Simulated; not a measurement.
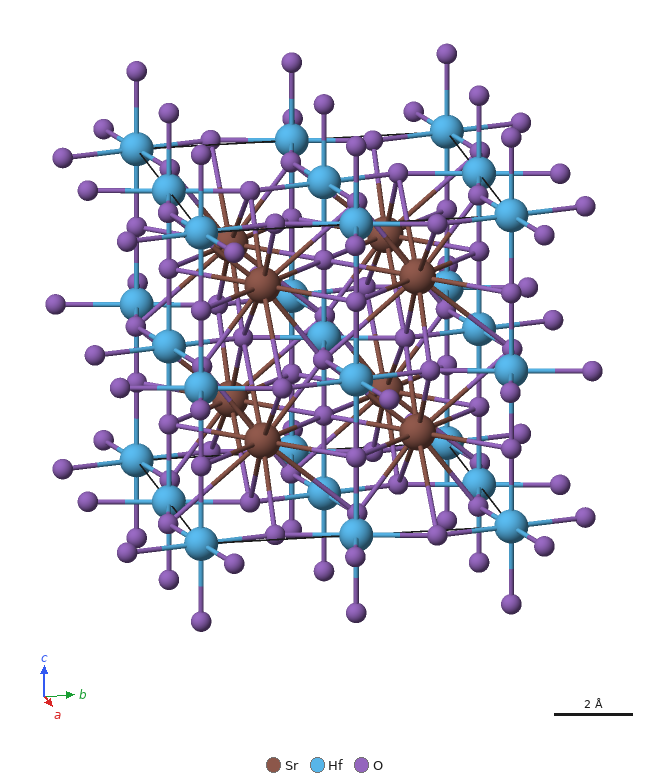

**Figure 1.** The input geometry (ball-and-stick view of the cell of the calculation, seen slightly off an axis; bonded neighbours outside the cell are drawn too).

# Single-point calculation of SrHfO3

- system: SrHfO3 (40 atoms in the cell)
- method: DFT PBE, scalar-relativistic, plane waves, PAW, no spin polarisation

The structure derives from a Materials Project entry. It belongs to a series of runs on one base structure; here: the perfect crystal in a cell of 40 atoms.

## The input
```yaml
crystal:
  lattice:
    - [-5.7883474361, 5.7883474361, 0.0]
    - [5.7883474361, 5.7883474361, 0.0]
    - [0.0, 0.0, -8.349909432]
  atoms:
    - { symbol: Sr, position: [0.25, 0.25, 0.25] }
    - { symbol: Sr, position: [0.75, 0.25, 0.75] }
    - { symbol: Sr, position: [0.75, 0.75, 0.25] }
    - { symbol: Sr, position: [0.25, 0.75, 0.75] }
    - { symbol: Sr, position: [0.75, 0.25, 0.25] }
    - { symbol: Sr, position: [0.25, 0.25, 0.75] }
    - { symbol: Sr, position: [0.25, 0.75, 0.25] }
    - { symbol: Sr, position: [0.75, 0.75, 0.75] }
    - { symbol: Hf, position: [0.5, 0.0, 0.0] }
    - { symbol: Hf, position: [0.0, 0.0, 0.5] }
    - { symbol: Hf, position: [0.0, 0.5, 0.0] }
    - { symbol: Hf, position: [0.5, 0.5, 0.5] }
    - { symbol: Hf, position: [0.0, 0.0, 1.0] }
    - { symbol: Hf, position: [0.5, 0.0, 0.5] }
    - { symbol: Hf, position: [0.5, 0.5, 0.0] }
    - { symbol: Hf, position: [0.0, 0.5, 0.5] }
    - { symbol: O, position: [0.75, 0.445252783, 0.5] }
    - { symbol: O, position: [0.25, 0.445252783, 0.0] }
    - { symbol: O, position: [0.25, 0.945252783, 0.5] }
    - { symbol: O, position: [0.75, 0.945252783, 0.0] }
    - { symbol: O, position: [0.445252783, 0.25, 0.5] }
    - { symbol: O, position: [0.945252783, 0.25, 0.0] }
    - { symbol: O, position: [0.945252783, 0.75, 0.5] }
    - { symbol: O, position: [0.445252783, 0.75, 0.0] }
    - { symbol: O, position: [0.554747217, 0.25, 1.0] }
    - { symbol: O, position: [0.054747217, 0.25, 0.5] }
    - { symbol: O, position: [0.054747217, 0.75, 1.0] }
    - { symbol: O, position: [0.554747217, 0.75, 0.5] }
    - { symbol: O, position: [0.25, 0.054747217, 1.0] }
    - { symbol: O, position: [0.75, 0.054747217, 0.5] }
    - { symbol: O, position: [0.75, 0.554747217, 0.0] }
    - { symbol: O, position: [0.25, 0.554747217, 0.5] }
    - { symbol: O, position: [0.5, 0.0, 0.75] }
    - { symbol: O, position: [0.0, 0.0, 0.25] }
    - { symbol: O, position: [0.0, 0.5, 0.75] }
    - { symbol: O, position: [0.5, 0.5, 0.25] }
    - { symbol: O, position: [0.5, 0.0, 0.25] }
    - { symbol: O, position: [0.0, 0.0, 0.75] }
    - { symbol: O, position: [0.0, 0.5, 0.25] }
    - { symbol: O, position: [0.5, 0.5, 0.75] }
basis:
  ecutwfc: 420
  xc_grid: 2
kpoints:
  mp_grid: { grid: [2, 2, 2], shift: [0.5, 0.5, 0.5] }
hamiltonian:
  xc: pbe
scf:
  occupations: { method: gaussian, width: 0.02 }
output:
  forces: true
  stress: true
  eigenvalues: true
```

Hardware: 8 threads of Arm Neoverse V1, 24 GiB of memory available, shared host.

Launch command:
```bash
dft run input.yaml --threads 8 --pin off --max-ram 16384MiB --backend cpu --events-out ev --progress --plain --runs-dir out
```

## What the program printed
```
Engine: dft, aarch64-unknown-linux-gnu
Pseudopotentials: kind: paw
Pseudopotential: Sr, paw, valence charge 10, recommended cutoff 420 eV (normal), Sr.paw
Pseudopotential: Hf, paw, valence charge 26, recommended cutoff 420 eV (normal), Hf.paw
Pseudopotential: O, paw, valence charge 6, recommended cutoff 420 eV (normal), O.paw
Functional definition: PBE
  parameter kappa = 0.804
  parameter beta = 0.06672455060314922
  exchange = pbe_x(kappa = kappa, mu = beta*pi^2/3)
  correlation = pbe_c(beta = beta)
Crystal: 40 atoms, lattice volume = 559.527 Å³
Basis set: ecut = 420 eV, 10955 PW (Γ), exchange–correlation on 120×120×120 points (8 copies of the dense FFT grid, shifted against one another)
Bands: 260, of which v1, the nominal top of the filled ones, is band 216 counted from 1 (215 counted from 0)
Symmetry: 64 space group operations
Space group: I4/mcm (ITA 140), of the structure as read, at distance tolerance 8.2e-5 Å
k-points: 1 of 8
Non-local potential: Sr, projectors of the file, l = 0: 3, l = 1: 2, l = 2: 2
Non-local potential: Hf, projectors of the file, l = 0: 3, l = 1: 2, l = 2: 2, l = 3: 3
Non-local potential: O, projectors of the file, l = 0: 2, l = 1: 2, l = 2: 1
PAW form: soft (Blöchl's): semilocal exchange-correlation on the pseudo side does not see the compensation charge
PAW one-centre angular grid: Sr, 110 points (default); XC on 64 Gauss nodes
PAW one-centre angular grid: Hf, 590 points (default); XC on 64 Gauss nodes
PAW one-centre angular grid: O, 110 points (default); XC on 64 Gauss nodes
Initial density: superposition of atomic densities (neutral atoms: chi_scale 0, normalization atom), corrected by the library's trained network
Initial wavefunctions: pseudopotential atomic-orbital guess
Functional: x = pbe(κ = 0.804, μ = 0.2195149727645171), c = pbe(β = 0.06672455060314922)
SCF iter   1: F=—  HF=-167816.849987 eV  |F-HF|=—  |Δ(HF+E_count)|=         —  Δρ=1.28e-3  dr2=5.03e-3  ethr=1.77e-3  ⟨swp⟩=7.0  Hψ=1042  notcnv=0  defer=20
preconditioner: auto → Resta (q_TF=auto, 2.613 Å⁻¹)  ε∞=4.4  [insulator: Δε(μ)=4.778 eV  Ē_g=16.975 eV  σ=0.020 eV  W_gap=1.00  n_scr=170 (ndim 8)  ℏωp=31.4 eV  f_vac=0.014  D(μ)=0.00/eV (n_scr^D=0)  ε∞_Penn≈4.4]
SCF iter   2: F=—  HF=-167816.887250 eV  |F-HF|=—  |Δ(HF+E_count)|=   3.73e-2  Δρ=6.08e-4  dr2=1.17e-3  ethr=1.16e-6  ⟨swp⟩=3.0  Hψ=693  notcnv=0  defer=35
SCF iter   3: F=—  HF=-167816.888415 eV  |F-HF|=—  |Δ(HF+E_count)|=   1.17e-3  Δρ=3.06e-4  dr2=2.75e-4  ethr=2.70e-7  ⟨swp⟩=2.0  Hψ=398  notcnv=0  defer=25
automatic band count: iteration 3 solves 250 bands in place of 260: the levels show a gap, and the empty bands left out lie too high to hold charge; the band table lists the bands solved (type scf.n_extra_bands for more)
SCF iter   4: F=—  HF=-167816.888542 eV  |F-HF|=—  |Δ(HF+E_count)|=   1.27e-4  Δρ=1.18e-4  dr2=6.52e-5  ethr=6.37e-8  ⟨swp⟩=2.0  Hψ=398  notcnv=0  defer=25
SCF iter   5: F=—  HF=-167816.888843 eV  |F-HF|=—  |Δ(HF+E_count)|=   3.01e-4  Δρ=3.53e-5  dr2=6.46e-6  ethr=1.51e-8  ⟨swp⟩=2.0  Hψ=422  notcnv=0  defer=25
SCF iter   6: F=—  HF=-167816.888846 eV  |F-HF|=—  |Δ(HF+E_count)|=   3.03e-6  Δρ=2.17e-5  dr2=2.40e-6  ethr=1.50e-9  ⟨swp⟩=2.0  Hψ=398  notcnv=0  defer=25
SCF iter   7: F=-167816.888846 eV  HF=-167816.888846 eV  |F-HF|=3.25e-8  |Δ(HF+E_count)|=   4.55e-7  Δρ=3.16e-6  dr2=5.55e-8  ethr=2.31e-11  ⟨swp⟩=10.0  Hψ=1462  notcnv=0
SCF 1 converged in 7 iterations: F = -167816.888846 eV  dr2 = 5.55e-8
  greatest PAW one-centre occupation: 0.999 electrons in one spin orbital (limit 2), on the Hf atom at site 11 (counted from 0), in its partial waves of l = 0
SCF converged after 7 iterations
Free energy (F): -167816.888846 eV
Harris-Foulkes:  -167816.888846 eV  (|F-HF|=3.25e-8)
Internal energy: -167816.888846 eV  (E = F + TS)
E sigma→0 (E₀):  -167816.888846 eV
Fermi energy:    12.882026 eV
--- Per-component energies (eV) ---
  E_band       = -1051.124754
  E_kinetic    = 9542.778717
  E_local      = -65210.516653  (includes V_loc(G=0)·N_el)
  E_nonlocal   = -7175.847381
  E_hartree    = 28645.997507
  E_xc         = -5573.136899
  E_vxc        = -5705.443235  (∫ρ·V_xc dr)
  E_paw        = -80772.175568  (= ΣΔE_a)
  E_vpaw       = 10205.851325  (= ΣTr[D̂ρ^β])
  E_aug_tail   = 0.059360  (compensation charges beyond the density's cutoff)
  E_ewald      = -47274.047928
  E_smearing   = -0.000000  (= −TS)
  E_closure    = 0.000000  (closes the sum)
  Σ components = -167816.888846   (vs F -167816.888846, Δ=0.00e0)
--- Forces (eV/Å), atoms counted from 1 ---
  atom   1  Sr    -0.00000000     0.00000000     0.00000000
  atom   2  Sr    -0.00000000    -0.00000000    -0.00000000
  atom   3  Sr    -0.00000000     0.00000000     0.00000000
  atom   4  Sr    -0.00000000    -0.00000000    -0.00000000
  atom   5  Sr     0.00000000     0.00000000    -0.00000000
  atom   6  Sr    -0.00000000    -0.00000000     0.00000000
  atom   7  Sr    -0.00000000     0.00000000     0.00000000
  atom   8  Sr     0.00000000    -0.00000000    -0.00000000
  atom   9  Hf    -0.00000000    -0.00000000     0.00000000
  atom  10  Hf     0.00000000     0.00000000     0.00000000
  atom  11  Hf    -0.00000000    -0.00000000    -0.00000000
  atom  12  Hf     0.00000000     0.00000000     0.00000000
  atom  13  Hf    -0.00000000     0.00000000    -0.00000000
  atom  14  Hf    -0.00000000     0.00000000     0.00000000
  atom  15  Hf    -0.00000000     0.00000000     0.00000000
  atom  16  Hf    -0.00000000     0.00000000    -0.00000000
  atom  17  O      0.00123754     0.00123754    -0.00000000
  atom  18  O      0.00123754     0.00123754     0.00000000
  atom  19  O      0.00123754     0.00123754     0.00000000
  atom  20  O      0.00123754     0.00123754     0.00000000
  atom  21  O     -0.00123754     0.00123754    -0.00000000
  atom  22  O     -0.00123754     0.00123754     0.00000000
  atom  23  O     -0.00123754     0.00123754     0.00000000
  atom  24  O     -0.00123754     0.00123754    -0.00000000
  atom  25  O      0.00123754    -0.00123754     0.00000000
  atom  26  O      0.00123754    -0.00123754     0.00000000
  atom  27  O      0.00123754    -0.00123754    -0.00000000
  atom  28  O      0.00123754    -0.00123754     0.00000000
  atom  29  O     -0.00123754    -0.00123754     0.00000000
  atom  30  O     -0.00123754    -0.00123754    -0.00000000
  atom  31  O     -0.00123754    -0.00123754    -0.00000000
  atom  32  O     -0.00123754    -0.00123754     0.00000000
  atom  33  O      0.00000000     0.00000000     0.00000000
  atom  34  O      0.00000000     0.00000000     0.00000000
  atom  35  O      0.00000000     0.00000000    -0.00000000
  atom  36  O      0.00000000    -0.00000000     0.00000000
  atom  37  O      0.00000000     0.00000000     0.00000000
  atom  38  O      0.00000000    -0.00000000     0.00000000
  atom  39  O     -0.00000000    -0.00000000    -0.00000000
  atom  40  O      0.00000000     0.00000000    -0.00000000
  max |Σ_I F_I| component: 5.91e-18 eV/Å
--- Stress (GPa, compression-positive) ---
       -0.012122       0.000000      -0.000000
        0.000000      -0.012122       0.000000
        0.000000       0.000000      -0.002147
  P = ⅓ Tr σ = -0.0088 GPa (-0.088 kbar)
--- Band table (eV) ---
  k-point 0: bands = ["-49.1257", "-49.1253", "-49.1251", "-49.1251", "-49.1248", "-49.1248", "-49.1246", "-49.1242", "-21.9964", "-21.9895", "-21.9895", "-21.9895", "-21.9813", "-21.9813", "-21.9813", "-21.9740", "-18.0334", "-18.0326", "-18.0326", "-18.0291", "-18.0061", "-18.0061", "-18.0054", "-18.0054", "-18.0051", "-18.0044", "-18.0020", "-18.0015", "-17.9451", "-17.9422", "-17.9422", "-17.9390", "-17.9130", "-17.9123", "-17.9105", "-17.9100", "-17.9097", "-17.9097", "-17.9068", "-17.9068",
      "-6.0926", "-6.0238", "-6.0238", "-5.9764", "-5.6973", "-5.6881", "-5.6881", "-5.6044", "-5.3794", "-5.3641", "-5.3641", "-5.3205", "-5.2275", "-5.2275", "-5.1693", "-5.1509", "-5.1109", "-5.1109", "-5.0477", "-5.0045", "-4.9853", "-4.9853", "-4.9378", "-4.9329", "-4.1299", "-4.0480", "-4.0326", "-4.0231", "-4.0231", "-3.9388", "-3.9315", "-3.9315", "-3.8655", "-3.8371", "-3.8214", "-3.7993", "-3.7993", "-3.7601", "-3.7365", "-3.7365",
      "-3.7238", "-3.6653", "-3.6588", "-3.6588", "-3.5579", "-3.3944", "-3.3734", "-3.3734", "1.0116", "1.0147", "1.0147", "1.0180", "1.0184", "1.0201", "1.0201", "1.0201", "1.0211", "1.0223", "1.0250", "1.0250", "1.0336", "1.0344", "1.0344", "1.0345", "1.0347", "1.0347", "1.0347", "1.0349", "1.0370", "1.0370", "1.0371", "1.0377", "1.0387", "1.0392", "1.0416", "1.0418", "1.0428", "1.0428", "1.0433", "1.0433",
      "1.0442", "1.0442", "1.0461", "1.0462", "1.0465", "1.0465", "1.0491", "1.0493", "1.0494", "1.0494", "1.0509", "1.0509", "1.0857", "1.0877", "1.0877", "1.0933", "1.0933", "1.0957", "1.0960", "1.0984", "1.0984", "1.0994", "1.1002", "1.1006", "6.9077", "6.9179", "6.9179", "7.0846", "7.0910", "7.1569", "7.1569", "7.2441", "7.2441", "7.3360", "7.3745", "7.3745", "7.4185", "7.4488", "7.4518", "7.5408",
      "7.7516", "7.7517", "8.0230", "8.1276", "8.1276", "8.2215", "8.3031", "8.3031", "8.3453", "8.4080", "8.4365", "8.4365", "8.5396", "8.5941", "8.5941", "8.6382", "8.6382", "8.6383", "8.7331", "8.7698", "8.7900", "8.7900", "8.8027", "9.2499", "9.2622", "9.2692", "9.2800", "9.2800", "9.4885", "9.4885", "9.5128", "9.6981", "9.6981", "9.7459", "9.7614", "9.8017", "9.8017", "9.8154", "9.8781", "9.9309",
      "9.9309", "9.9363", "9.9392", "9.9688", "9.9688", "10.0696", "10.1398", "10.1398", "10.3061", "10.3195", "10.3795", "10.3861", "10.4628", "10.4628", "10.4792", "10.4844", "15.2797", "15.3075", "15.5633", "15.5633", "15.6125", "15.8573", "16.2943", "16.3139", "16.3916", "16.4898", "16.5070", "16.5070", "16.6326", "16.6326", "16.7334", "16.7334", "16.8891", "16.8891", "17.1153", "17.1227", "17.1976", "17.2331", "17.3712", "17.3997",
      "17.4101", "17.4143", "17.4143", "17.4159", "17.7001", "17.7001", "17.9306", "18.0273", "18.0273", "18.0731"]
```

## Results in brief

| quantity | value |
| --- | --- |
| outcome | converged |
| space group (tolerance 0.01 Å) | I4/mcm (140) |
| electrons treated | 432 |
| free energy | −167816.8888 eV |
| Fermi energy | 12.882 eV |
| gap on the k-point mesh | 4.80 eV |
| pressure | −0.01 GPa |
| largest force (length of the vector) | 0.002 eV/Å |
| wall time | 5 s (CPU time 20 s) |
| peak memory | 1 GiB |

## Notes

Spin–orbit coupling is left out, which matters for Hf.
